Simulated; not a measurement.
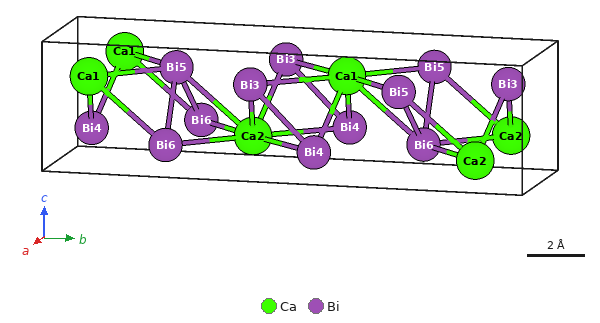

Fig. 1: The structure as given in the input (ball-and-stick view of the cell 2 times as large as that of the calculation, set on its symmetry axes, seen slightly off an axis; atoms are numbered from 1 in the order of the input).

## CaBi2: geometry relaxation (part 1 of 2)

The run: geometry relaxation of CaBi2 (Cmcm, 6 atoms in the cell). Method and program: DFT, PBE, plane waves, PAW, no spin polarisation.

The structure derives from a Materials Project entry. Figures and captions count atoms from 1; the log counts them from 0 in places.

The program's output
```
Warning: basis.ecutwfc = 240 eV is below the records' recommended 420 eV, and the density's cutoff is lower with it unless basis.ecutrho_ratio is high enough to keep the records' density cutoff: compare with a run at a higher cutoff
band count auto-derived: 49 (N_el = 80.0; filled up to band 40; 48 by the electrons, moments and atoms)
Engine: dft, aarch64-unknown-linux-gnu
Pseudopotentials: kind: paw
Pseudopotential: Ca, paw, valence charge 10, recommended cutoff 420 eV (normal), Ca.paw
Pseudopotential: Bi, paw, valence charge 15, recommended cutoff 420 eV (normal), Bi.paw
Functional definition: PBE
  parameter kappa = 0.804
  parameter beta = 0.06672455060314922
  exchange = pbe_x(kappa = kappa, mu = beta*pi^2/3)
  correlation = pbe_c(beta = beta)
Crystal: 6 atoms, lattice volume = 195.914 Å³
Basis set: ecut = 240 eV, 1667 PW (Γ), exchange–correlation on 96×96×48 points (8 copies of the dense FFT grid, shifted against one another)
Bands: 49, of which v1, the nominal top of the filled ones, is band 40 counted from 1 (39 counted from 0)
Symmetry: 8 space group operations
Space group: Cmcm (ITA 63), of the structure as read, at distance tolerance 5.8e-5 Å
k-points: 105 of 512
Non-local potential: Ca, projectors of the file, l = 0: 3, l = 1: 2, l = 2: 2
Non-local potential: Bi, projectors of the file, l = 0: 2, l = 1: 2, l = 2: 2, l = 3: 2
PAW form: soft (Blöchl's): semilocal exchange-correlation on the pseudo side does not see the compensation charge
PAW one-centre angular grid: Ca, 110 points (default); XC on 64 Gauss nodes
PAW one-centre angular grid: Bi, 590 points (default); XC on 64 Gauss nodes
Initial density: superposition of atomic densities (neutral atoms: chi_scale 0, normalization atom), corrected by the library's trained network
Initial wavefunctions: pseudopotential atomic-orbital guess
Functional: x = pbe(κ = 0.804, μ = 0.2195149727645171), c = pbe(β = 0.06672455060314922)
SCF iter   1: F=—  HF=-53216.108234 eV  |F-HF|=—  |Δ(HF+E_count)|=         —  Δρ=1.66e-2  dr2=2.03e-1  ethr=1.77e-3  ⟨swp⟩=11.0  Hψ=24278  notcnv=0
preconditioner: auto → Kerker (q_TF=auto, 2.350 Å⁻¹)  [metal: Δε(μ)=0.052 eV  Ē_g=19.223 eV  σ=0.150 eV  W_gap=0.09  n_scr=44 (ndim 8)  ℏωp=23.1 eV  f_vac=0.000  D(μ)=2.46/eV (n_scr^D=10)]
SCF iter   2: F=—  HF=-53216.043718 eV  |F-HF|=—  |Δ(HF+E_count)|=   6.45e-2  Δρ=7.81e-3  dr2=4.07e-2  ethr=2.54e-4  ⟨swp⟩=2.8  Hψ=10304  notcnv=0
SCF iter   3: F=—  HF=-53216.036191 eV  |F-HF|=—  |Δ(HF+E_count)|=   7.53e-3  Δρ=1.21e-3  dr2=1.93e-3  ethr=5.09e-5  ⟨swp⟩=2.0  Hψ=8357  notcnv=0
SCF iter   4: F=—  HF=-53216.036602 eV  |F-HF|=—  |Δ(HF+E_count)|=   4.10e-4  Δρ=2.19e-4  dr2=3.22e-4  ethr=2.41e-6  ⟨swp⟩=2.0  Hψ=6407  notcnv=0
SCF iter   5: F=—  HF=-53216.036551 eV  |F-HF|=—  |Δ(HF+E_count)|=   5.02e-5  Δρ=6.44e-5  dr2=1.86e-5  ethr=4.02e-7  ⟨swp⟩=2.0  Hψ=6564  notcnv=0
SCF iter   6: F=—  HF=-53216.036609 eV  |F-HF|=—  |Δ(HF+E_count)|=   5.81e-5  Δρ=2.31e-5  dr2=4.54e-6  ethr=2.32e-8  ⟨swp⟩=2.8  Hψ=9100  notcnv=0
SCF iter   7: F=—  HF=-53216.036609 eV  |F-HF|=—  |Δ(HF+E_count)|=   3.86e-7  Δρ=8.54e-6  dr2=7.25e-7  ethr=5.67e-9  ⟨swp⟩=2.0  Hψ=5774  notcnv=0
SCF iter   8: F=-53216.036609 eV  HF=-53216.036609 eV  |F-HF|=1.97e-8  |Δ(HF+E_count)|=   9.77e-8  Δρ=2.83e-6  dr2=4.21e-8  ethr=1.25e-10  ⟨swp⟩=5.1  Hψ=20657  notcnv=0
SCF 1 converged in 8 iterations: F = -53216.036609 eV  dr2 = 4.21e-8
  greatest PAW one-centre occupation: 1.002 electrons in one spin orbital (limit 2), on the Bi atom at site 5 (counted from 0), in its partial waves of l = 2
relax step   1: F+E_penalty+E_count = -53216.03660894 eV  Δ(F+E_penalty+E_count) = +0.000e0 eV  max|allowed force component| = 8.994e-2 eV/Å  Δτ_max = 0.0000 Å  P = -1.189 GPa  Ω = 195.914 Å³  fix = [volume]  reactions: volume -1.189 GPa  (8 SCF iters, dr2 threshold 1.00e-7 eV, accepted)
Basis set: ecut = 240 eV, 1663 PW (Γ), exchange–correlation on 96×96×48 points (8 copies of the dense FFT grid, shifted against one another)
Initial density: handed on by an earlier stage of this run
Initial wavefunctions: those handed on with the density
iter 1 solved again at ethr=4.23e-6 eV; its pass at ethr=3.10e-3 eV (dr2=3.38e-3 eV) is discarded
SCF iter   1: F=—  HF=-53216.030411 eV  |F-HF|=—  |Δ(HF+E_count)|=         —  Δρ=9.66e-4  dr2=3.35e-3  ethr=4.23e-6  ⟨swp⟩=2.1  Hψ=26368  notcnv=0
preconditioner: auto → Kerker (q_TF=auto, 2.350 Å⁻¹)  [metal: Δε(μ)=0.026 eV  Ē_g=19.398 eV  σ=0.150 eV  W_gap=0.04  n_scr=44 (ndim 8)  ℏωp=23.1 eV  f_vac=0.000  D(μ)=2.45/eV (n_scr^D=10)]
SCF iter   2: F=—  HF=-53216.030124 eV  |F-HF|=—  |Δ(HF+E_count)|=   2.87e-4  Δρ=5.00e-4  dr2=1.32e-3  ethr=4.19e-6  ⟨swp⟩=1.0  Hψ=5145  notcnv=0
SCF iter   3: F=—  HF=-53216.029995 eV  |F-HF|=—  |Δ(HF+E_count)|=   1.30e-4  Δρ=9.87e-5  dr2=1.12e-4  ethr=1.64e-6  ⟨swp⟩=2.4  Hψ=7961  notcnv=0
SCF iter   4: F=—  HF=-53216.029998 eV  |F-HF|=—  |Δ(HF+E_count)|=   3.45e-6  Δρ=3.46e-5  dr2=6.01e-6  ethr=1.40e-7  ⟨swp⟩=2.0  Hψ=5602  notcnv=0
SCF iter   5: F=—  HF=-53216.029999 eV  |F-HF|=—  |Δ(HF+E_count)|=   5.14e-7  Δρ=1.20e-5  dr2=7.46e-7  ethr=7.51e-9  ⟨swp⟩=2.1  Hψ=6537  notcnv=0
SCF iter   6: F=-53216.029998 eV  HF=-53216.029998 eV  |F-HF|=1.48e-8  |Δ(HF+E_count)|=   2.05e-8  Δρ=3.84e-6  dr2=5.54e-8  ethr=6.32e-10  ⟨swp⟩=6.8  Hψ=19021  notcnv=0
SCF 2 converged in 6 iterations: F = -53216.029998 eV  dr2 = 5.54e-8
  greatest PAW one-centre occupation: 1.002 electrons in one spin orbital (limit 2), on the Bi atom at site 3 (counted from 0), in its partial waves of l = 2
relax step   2: F+E_penalty+E_count = -53216.02999847 eV  Δ(F+E_penalty+E_count) = +6.610e-3 eV  max|allowed force component| = 2.641e-2 eV/Å  Δτ_max = 0.0214 Å  P = -1.171 GPa  Ω = 195.914 Å³  energy of the carried Pulay correction = +1.675e-14 eV  fix = [volume]  (6 SCF iters, dr2 threshold 5.06e-7 eV, rejected (line search))
iter 1 solved again at ethr=6.49e-7 eV; its pass at ethr=3.10e-3 eV (dr2=5.19e-4 eV) is discarded
SCF iter   1: F=—  HF=-53216.038361 eV  |F-HF|=—  |Δ(HF+E_count)|=         —  Δρ=4.85e-4  dr2=5.17e-4  ethr=6.49e-7  ⟨swp⟩=2.5  Hψ=28569  notcnv=0
preconditioner: auto → Kerker (q_TF=auto, 2.350 Å⁻¹)  [metal: Δε(μ)=0.041 eV  Ē_g=19.389 eV  σ=0.150 eV  W_gap=0.07  n_scr=44 (ndim 8)  ℏωp=23.1 eV  f_vac=0.000  D(μ)=2.44/eV (n_scr^D=10)]
SCF iter   2: F=—  HF=-53216.038318 eV  |F-HF|=—  |Δ(HF+E_count)|=   4.36e-5  Δρ=2.72e-4  dr2=2.07e-4  ethr=6.47e-7  ⟨swp⟩=1.0  Hψ=5145  notcnv=0
SCF iter   3: F=—  HF=-53216.038297 eV  |F-HF|=—  |Δ(HF+E_count)|=   2.06e-5  Δρ=4.94e-5  dr2=1.08e-5  ethr=2.59e-7  ⟨swp⟩=2.1  Hψ=9049  notcnv=0
SCF iter   4: F=—  HF=-53216.038300 eV  |F-HF|=—  |Δ(HF+E_count)|=   2.64e-6  Δρ=1.38e-5  dr2=6.39e-7  ethr=1.35e-8  ⟨swp⟩=2.0  Hψ=5970  notcnv=0
SCF iter   5: F=—  HF=-53216.038320 eV  |F-HF|=—  |Δ(HF+E_count)|=   2.05e-5  Δρ=4.05e-6  dr2=5.29e-8  ethr=7.99e-10  ⟨swp⟩=2.0  Hψ=6503  notcnv=0
SCF iter   6: F=—  HF=-53216.038320 eV  |F-HF|=—  |Δ(HF+E_count)|=   1.41e-8  Δρ=1.35e-6  dr2=5.61e-9  ethr=6.61e-11  ⟨swp⟩=2.4  Hψ=9325  notcnv=0
SCF iter   7: F=—  HF=-53216.038320 eV  |F-HF|=—  |Δ(HF+E_count)|=  9.39e-10  Δρ=3.23e-7  dr2=3.79e-10  ethr=7.01e-12  ⟨swp⟩=2.5  Hψ=9120  notcnv=0
SCF iter   8: F=-53216.038320 eV  HF=-53216.038320 eV  |F-HF|=1.46e-11  |Δ(HF+E_count)|=    0.00e0  Δρ=1.24e-7  dr2=4.55e-11  ethr=1.00e-12  ⟨swp⟩=5.0  Hψ=16446  notcnv=0
SCF 3 converged in 8 iterations: F = -53216.038320 eV  dr2 = 4.55e-11
relax step   3: F+E_penalty+E_count = -53216.03832032 eV  Δ(F+E_penalty+E_count) = -1.711e-3 eV  max|allowed force component| = 1.520e-2 eV/Å  Δτ_max = 0.0126 Å  P = -1.148 GPa  Ω = 195.914 Å³  energy of the carried Pulay correction = -8.374e-15 eV  fix = [volume]  reactions: volume -1.148 GPa  (8 SCF iters, accepted)
iter 1 solved again at ethr=1.38e-7 eV; its pass at ethr=3.10e-3 eV (dr2=1.11e-4 eV) is discarded
SCF iter   1: F=—  HF=-53216.038376 eV  |F-HF|=—  |Δ(HF+E_count)|=         —  Δρ=1.39e-4  dr2=1.17e-4  ethr=1.38e-7  ⟨swp⟩=2.7  Hψ=20167  notcnv=0
preconditioner: auto → Kerker (q_TF=auto, 2.350 Å⁻¹)  [metal: Δε(μ)=0.045 eV  Ē_g=19.390 eV  σ=0.150 eV  W_gap=0.08  n_scr=44 (ndim 8)  ℏωp=23.1 eV  f_vac=0.000  D(μ)=2.44/eV (n_scr^D=10)]
SCF iter   2: F=—  HF=-53216.038363 eV  |F-HF|=—  |Δ(HF+E_count)|=   1.30e-5  Δρ=7.03e-5  dr2=5.06e-5  ethr=1.38e-7  ⟨swp⟩=1.0  Hψ=5145  notcnv=0
SCF iter   3: F=—  HF=-53216.038384 eV  |F-HF|=—  |Δ(HF+E_count)|=   2.11e-5  Δρ=1.77e-5  dr2=4.18e-6  ethr=6.32e-8  ⟨swp⟩=2.8  Hψ=8965  notcnv=0
SCF iter   4: F=—  HF=-53216.038377 eV  |F-HF|=—  |Δ(HF+E_count)|=   6.84e-6  Δρ=5.59e-6  dr2=2.67e-7  ethr=5.23e-9  ⟨swp⟩=2.0  Hψ=5514  notcnv=0
SCF iter   5: F=—  HF=-53216.038377 eV  |F-HF|=—  |Δ(HF+E_count)|=   5.25e-9  Δρ=2.01e-6  dr2=1.99e-8  ethr=3.34e-10  ⟨swp⟩=2.0  Hψ=6449  notcnv=0
SCF iter   6: F=-53216.038377 eV  HF=-53216.038377 eV  |F-HF|=5.09e-10  |Δ(HF+E_count)|=  2.47e-10  Δρ=6.64e-7  dr2=1.70e-9  ethr=1.80e-11  ⟨swp⟩=4.6  Hψ=16184  notcnv=0
SCF 4 converged in 6 iterations: F = -53216.038377 eV  dr2 = 1.70e-9
relax step   4: F+E_penalty+E_count = -53216.03837678 eV  Δ(F+E_penalty+E_count) = -5.646e-5 eV  max|allowed force component| = 9.095e-3 eV/Å  Δτ_max = 0.0030 Å  P = -1.137 GPa  Ω = 195.914 Å³  energy of the carried Pulay correction = -3.350e-14 eV  fix = [volume]  reactions: volume -1.137 GPa  (6 SCF iters, dr2 threshold 1.44e-8 eV, accepted)
iter 1 solved again at ethr=5.95e-9 eV; its pass at ethr=3.10e-3 eV (dr2=4.76e-6 eV) is discarded
SCF iter   1: F=—  HF=-53216.038366 eV  |F-HF|=—  |Δ(HF+E_count)|=         —  Δρ=2.88e-5  dr2=5.46e-6  ethr=5.95e-9  ⟨swp⟩=2.4  Hψ=23675  notcnv=0
preconditioner: auto → Kerker (q_TF=auto, 2.350 Å⁻¹)  [metal: Δε(μ)=0.044 eV  Ē_g=19.390 eV  σ=0.150 eV  W_gap=0.07  n_scr=44 (ndim 8)  ℏωp=23.1 eV  f_vac=0.000  D(μ)=2.44/eV (n_scr^D=10)]
SCF iter   2: F=—  HF=-53216.038388 eV  |F-HF|=—  |Δ(HF+E_count)|=   2.25e-5  Δρ=1.59e-5  dr2=2.40e-6  ethr=5.95e-9  ⟨swp⟩=1.1  Hψ=5151  notcnv=0
SCF iter   3: F=—  HF=-53216.038388 eV  |F-HF|=—  |Δ(HF+E_count)|=   4.14e-7  Δρ=3.95e-6  dr2=2.68e-7  ethr=3.00e-9  ⟨swp⟩=1.9  Hψ=5325  notcnv=0
SCF iter   4: F=—  HF=-53216.038388 eV  |F-HF|=—  |Δ(HF+E_count)|=   5.74e-8  Δρ=2.22e-6  dr2=2.28e-8  ethr=3.34e-10  ⟨swp⟩=2.0  Hψ=5413  notcnv=0
SCF iter   5: F=—  HF=-53216.038388 eV  |F-HF|=—  |Δ(HF+E_count)|=   2.10e-9  Δρ=7.36e-7  dr2=1.47e-9  ethr=2.84e-11  ⟨swp⟩=2.0  Hψ=6461  notcnv=0
SCF iter   6: F=-53216.038388 eV  HF=-53216.038388 eV  |F-HF|=2.18e-11  |Δ(HF+E_count)|=  3.06e-10  Δρ=2.49e-7  dr2=1.96e-10  ethr=1.00e-12  ⟨swp⟩=4.6  Hψ=17944  notcnv=0
SCF 5 converged in 6 iterations: F = -53216.038388 eV  dr2 = 1.96e-10
relax step   5: F+E_penalty+E_count = -53216.03838782 eV  Δ(F+E_penalty+E_count) = -1.103e-5 eV  max|allowed force component| = 7.856e-3 eV/Å  Δτ_max = 0.0005 Å  P = -1.136 GPa  Ω = 195.914 Å³  fix = [volume]  reactions: volume -1.136 GPa  (6 SCF iters, accepted)
Initial wavefunctions: pseudopotential atomic-orbital guess (no wavefunctions were taken with the density)
iter 1 solved again at ethr=5.32e-7 eV; its pass at ethr=3.10e-3 eV (dr2=4.25e-4 eV) is discarded
SCF iter   1: F=—  HF=-53216.041393 eV  |F-HF|=—  |Δ(HF+E_count)|=         —  Δρ=5.31e-5  dr2=1.77e-6  ethr=5.32e-7  ⟨swp⟩=3.1  Hψ=36121  notcnv=0
preconditioner: auto → Kerker (q_TF=auto, 2.350 Å⁻¹)  [metal: Δε(μ)=0.044 eV  Ē_g=19.389 eV  σ=0.150 eV  W_gap=0.07  n_scr=44 (ndim 8)  ℏωp=23.1 eV  f_vac=0.000  D(μ)=2.44/eV (n_scr^D=10)]
SCF iter   2: F=—  HF=-53216.041401 eV  |F-HF|=—  |Δ(HF+E_count)|=   8.46e-6  Δρ=3.02e-5  dr2=5.88e-7  ethr=2.22e-9  ⟨swp⟩=2.0  Hψ=9065  notcnv=0
SCF iter   3: F=—  HF=-53216.041401 eV  |F-HF|=—  |Δ(HF+E_count)|=   2.91e-7  Δρ=2.84e-6  dr2=1.27e-8  ethr=7.35e-10  ⟨swp⟩=2.5  Hψ=9281  notcnv=0
SCF iter   4: F=—  HF=-53216.041401 eV  |F-HF|=—  |Δ(HF+E_count)|=   3.03e-9  Δρ=1.48e-6  dr2=3.79e-9  ethr=1.59e-11  ⟨swp⟩=2.6  Hψ=9524  notcnv=0
SCF iter   5: F=-53216.041401 eV  HF=-53216.041401 eV  |F-HF|=1.09e-10  |Δ(HF+E_count)|=  2.84e-10  Δρ=4.08e-7  dr2=2.24e-10  ethr=1.00e-12  ⟨swp⟩=5.5  Hψ=23360  notcnv=0
SCF 6 converged in 5 iterations: F = -53216.041401 eV  dr2 = 2.24e-10
relax step   6: F+E_penalty+E_count = -53216.04140147 eV  Δ(F+E_penalty+E_count) = -3.014e-3 eV  max|allowed force component| = 9.110e-3 eV/Å  Δτ_max = 0.0000 Å  P = -1.116 GPa  Ω = 195.914 Å³  fix = [volume]  reactions: volume -1.116 GPa  stress off target by 1.22e-1 GPa on what of the cell is left free  SCF on the basis re-selected at this cell (its energy is not comparable with the rows above)  (5 SCF iters)
basis re-selected at this cell: Δ(F+E_penalty+E_count) = -3.014e-3 eV, ΔP = +0.021 GPa vs the last step (what re-selecting the basis moved, of the pressure what is left beyond the Pulay correction that the steps carried, after the strain that the cell walked since its last selection, with what the two solves' SCF thresholds leave and, on support functions, any second-order correction that the steps lacked; it is no measure of the basis error at this ecutwfc). This SCF's stress stands 1.22e-1 GPa from its target on what of the cell is left free (relax.cell.stress_tol is 1.00e-1 GPa) and its largest allowed force component is 9.11e-3 eV/Å (relax.f_tol is 1.00e-2 eV/Å): not within both, so this SCF does not close the relaxation
iter 1 solved again at ethr=1.19e-7 eV; its pass at ethr=3.10e-3 eV (dr2=9.51e-5 eV) is discarded
SCF iter   1: F=—  HF=-53216.041160 eV  |F-HF|=—  |Δ(HF+E_count)|=         —  Δρ=1.29e-4  dr2=1.07e-4  ethr=1.19e-7  ⟨swp⟩=2.4  Hψ=23836  notcnv=0
preconditioner: auto → Kerker (q_TF=auto, 2.350 Å⁻¹)  [metal: Δε(μ)=0.045 eV  Ē_g=19.391 eV  σ=0.150 eV  W_gap=0.08  n_scr=44 (ndim 8)  ℏωp=23.1 eV  f_vac=0.000  D(μ)=2.43/eV (n_scr^D=10)]
SCF iter   2: F=—  HF=-53216.041149 eV  |F-HF|=—  |Δ(HF+E_count)|=   1.04e-5  Δρ=7.23e-5  dr2=4.65e-5  ethr=1.19e-7  ⟨swp⟩=1.0  Hψ=5146  notcnv=0
SCF iter   3: F=—  HF=-53216.041157 eV  |F-HF|=—  |Δ(HF+E_count)|=   8.07e-6  Δρ=1.67e-5  dr2=5.17e-6  ethr=5.81e-8  ⟨swp⟩=1.9  Hψ=5407  notcnv=0
SCF iter   4: F=—  HF=-53216.041162 eV  |F-HF|=—  |Δ(HF+E_count)|=   4.32e-6  Δρ=9.68e-6  dr2=4.15e-7  ethr=6.47e-9  ⟨swp⟩=2.0  Hψ=5504  notcnv=0
SCF iter   5: F=-53216.041162 eV  HF=-53216.041162 eV  |F-HF|=3.22e-9  |Δ(HF+E_count)|=   2.51e-8  Δρ=2.67e-6  dr2=2.30e-8  ethr=4.62e-11  ⟨swp⟩=4.5  Hψ=21009  notcnv=0
SCF 7 converged in 5 iterations: F = -53216.041162 eV  dr2 = 2.30e-8
relax step   7: F+E_penalty+E_count = -53216.04116161 eV  Δ(F+E_penalty+E_count) = +2.399e-4 eV  max|allowed force component| = 5.297e-3 eV/Å  Δτ_max = 0.0020 Å  P = -1.109 GPa  Ω = 195.914 Å³  energy of the carried Pulay correction = -3.180e-4 eV  fix = [volume]  reactions: volume -1.109 GPa  (5 SCF iters, dr2 threshold 3.69e-8 eV, accepted)
iter 1 solved again at ethr=5.43e-7 eV; its pass at ethr=3.10e-3 eV (dr2=4.34e-4 eV) is discarded
SCF iter   1: F=—  HF=-53216.038326 eV  |F-HF|=—  |Δ(HF+E_count)|=         —  Δρ=2.59e-5  dr2=4.65e-7  ethr=5.43e-7  ⟨swp⟩=3.1  Hψ=36093  notcnv=0
eigensolver tolerance schedule: the retry pair's looser diagonalisation over-reported the residual by 932.84 of it (diagonalisation noise at 0.20 of the residual, at the tolerance the schedule requests for it); recorded, not acted on — ethr = c·dr2/N_el stays at c = 1.0e-1
preconditioner: auto → Kerker (q_TF=auto, 2.350 Å⁻¹)  [metal: Δε(μ)=0.045 eV  Ē_g=19.390 eV  σ=0.150 eV  W_gap=0.07  n_scr=44 (ndim 8)  ℏωp=23.1 eV  f_vac=0.000  D(μ)=2.43/eV (n_scr^D=10)]
SCF iter   2: F=—  HF=-53216.038347 eV  |F-HF|=—  |Δ(HF+E_count)|=   2.14e-5  Δρ=1.42e-5  dr2=1.42e-7  ethr=5.81e-10  ⟨swp⟩=2.1  Hψ=9476  notcnv=0
SCF iter   3: F=—  HF=-53216.038347 eV  |F-HF|=—  |Δ(HF+E_count)|=   7.00e-8  Δρ=2.36e-6  dr2=9.88e-9  ethr=1.77e-10  ⟨swp⟩=2.0  Hψ=6429  notcnv=0
SCF iter   4: F=—  HF=-53216.038347 eV  |F-HF|=—  |Δ(HF+E_count)|=  5.82e-11  Δρ=7.76e-7  dr2=2.99e-9  ethr=1.23e-11  ⟨swp⟩=2.8  Hψ=9011  notcnv=0
SCF iter   5: F=—  HF=-53216.038347 eV  |F-HF|=—  |Δ(HF+E_count)|=  2.18e-10  Δρ=3.05e-7  dr2=4.28e-10  ethr=3.74e-12  ⟨swp⟩=3.0  Hψ=9506  notcnv=0
SCF iter   6: F=-53216.038347 eV  HF=-53216.038347 eV  |F-HF|=4.37e-11  |Δ(HF+E_count)|=  8.73e-11  Δρ=1.30e-7  dr2=4.90e-11  ethr=1.00e-12  ⟨swp⟩=6.5  Hψ=17927  notcnv=0
SCF 8 converged in 6 iterations: F = -53216.038347 eV  dr2 = 4.90e-11
relax step   8: F+E_penalty+E_count = -53216.03834721 eV  Δ(F+E_penalty+E_count) = +2.814e-3 eV  max|allowed force component| = 4.842e-3 eV/Å  Δτ_max = 0.0000 Å  P = -1.110 GPa  Ω = 195.914 Å³  fix = [volume]  reactions: volume -1.110 GPa  stress off target by 1.06e-1 GPa on what of the cell is left free  SCF on the basis re-selected at this cell (its energy is not comparable with the rows above)  (6 SCF iters)
basis re-selected at this cell: Δ(F+E_penalty+E_count) = +2.814e-3 eV, ΔP = -0.001 GPa vs the last step (what re-selecting the basis moved, of the pressure what is left beyond the Pulay correction that the steps carried, after the strain that the cell walked since its last selection, with what the two solves' SCF thresholds leave and, on support functions, any second-order correction that the steps lacked; it is no measure of the basis error at this ecutwfc). This SCF's stress stands 1.06e-1 GPa from its target on what of the cell is left free (relax.cell.stress_tol is 1.00e-1 GPa) and its largest allowed force component is 4.84e-3 eV/Å (relax.f_tol is 1.00e-2 eV/Å): not within both, so this SCF does not close the relaxation
iter 1 solved again at ethr=2.11e-7 eV; its pass at ethr=3.10e-3 eV (dr2=1.69e-4 eV) is discarded
SCF iter   1: F=—  HF=-53216.038105 eV  |F-HF|=—  |Δ(HF+E_count)|=         —  Δρ=1.55e-4  dr2=1.93e-4  ethr=2.11e-7  ⟨swp⟩=2.1  Hψ=23620  notcnv=0
preconditioner: auto → Kerker (q_TF=auto, 2.350 Å⁻¹)  [metal: Δε(μ)=0.048 eV  Ē_g=19.391 eV  σ=0.150 eV  W_gap=0.08  n_scr=44 (ndim 8)  ℏωp=23.1 eV  f_vac=0.000  D(μ)=2.43/eV (n_scr^D=10)]
SCF iter   2: F=—  HF=-53216.038087 eV  |F-HF|=—  |Δ(HF+E_count)|=   1.77e-5  Δρ=9.08e-5  dr2=8.77e-5  ethr=2.11e-7  ⟨swp⟩=1.0  Hψ=5145  notcnv=0
SCF iter   3: F=—  HF=-53216.038085 eV  |F-HF|=—  |Δ(HF+E_count)|=   2.15e-6  Δρ=2.25e-5  dr2=8.16e-6  ethr=1.10e-7  ⟨swp⟩=1.9  Hψ=5431  notcnv=0
SCF iter   4: F=—  HF=-53216.038092 eV  |F-HF|=—  |Δ(HF+E_count)|=   7.11e-6  Δρ=1.31e-5  dr2=7.34e-7  ethr=1.02e-8  ⟨swp⟩=2.0  Hψ=5480  notcnv=0
SCF iter   5: F=-53216.038092 eV  HF=-53216.038092 eV  |F-HF|=1.15e-9  |Δ(HF+E_count)|=   4.87e-8  Δρ=2.96e-6  dr2=2.61e-8  ethr=3.49e-11  ⟨swp⟩=5.2  Hψ=22252  notcnv=0
SCF 9 converged in 5 iterations: F = -53216.038092 eV  dr2 = 2.61e-8
```

Timing: the PBE fixed-volume relaxation behind this (6 atoms in its input) needed 1.9 min (wall time) on 2 threads of Arm Neoverse V2, with a peak memory of 0.61 GiB. Command: `dft run input.yaml --threads 2 --pin off --max-ram 5120MiB --backend cpu --events-out ev --progress --plain --runs-dir out`. The host was shared, and the program was a development build.
